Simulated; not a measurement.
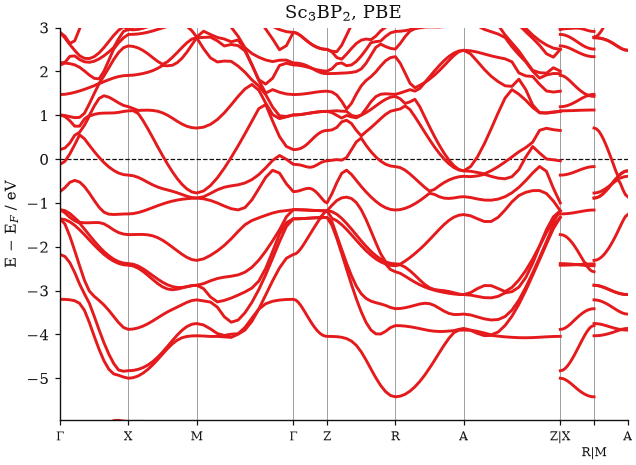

Band structure. Energies are counted from the Fermi level.

### What lattice type does the k path imply?

A primitive tetragonal lattice: the path Γ–X–M–Γ–Z–R–A–Z|X–R|M–A runs through the special points of its Brillouin zone.

System: Sc₃BP₂, space group P-4m2 (No. 115), 6 atoms in the cell.

```cif
data_structure
_symmetry_space_group_name_H-M 'P-4m2'
_symmetry_Int_Tables_number 115
_cell_length_a 3.6419
_cell_length_b 3.6419
_cell_length_c 7.3734
_cell_angle_alpha 90.000
_cell_angle_beta 90.000
_cell_angle_gamma 90.000
_cell_volume 97.80
loop_
_atom_site_label
_atom_site_type_symbol
_atom_site_symmetry_multiplicity
_atom_site_Wyckoff_symbol
_atom_site_fract_x
_atom_site_fract_y
_atom_site_fract_z
_atom_site_occupancy
Sc1 Sc 1 a 0.00000 0.00000 0.00000 1
Sc2 Sc 2 g 0.50000 0.00000 0.65334 1
B1 B 1 b 0.50000 0.50000 0.00000 1
P1 P 2 g 0.50000 0.00000 0.28664 1
```

DFT PBE, scalar-relativistic, plane waves, PAW, no spin polarisation, 10×10×6 k mesh, Gaussian smearing of 0.1 eV.

### Is there a gap at the Fermi level?

A metal: 3 bands cross the Fermi level along this path.

### Which levels at A lie nearest to the Fermi level?

At A the nearest levels lie 0.27 eV below and 2.48 eV above the Fermi level.

The structure is an invented one, so it need not be a known or stable phase.

The PBE single point behind this (6 atoms in its input) took 1.7 min on one thread of Intel Xeon at 2.7 GHz, with a peak memory of 0.62 GiB. Command: `dft run input.yaml --threads 1 --pin off --max-ram 2560MiB --backend cpu --events-out ev --progress --plain --runs-dir out`. The host was shared, and the program was a development build.
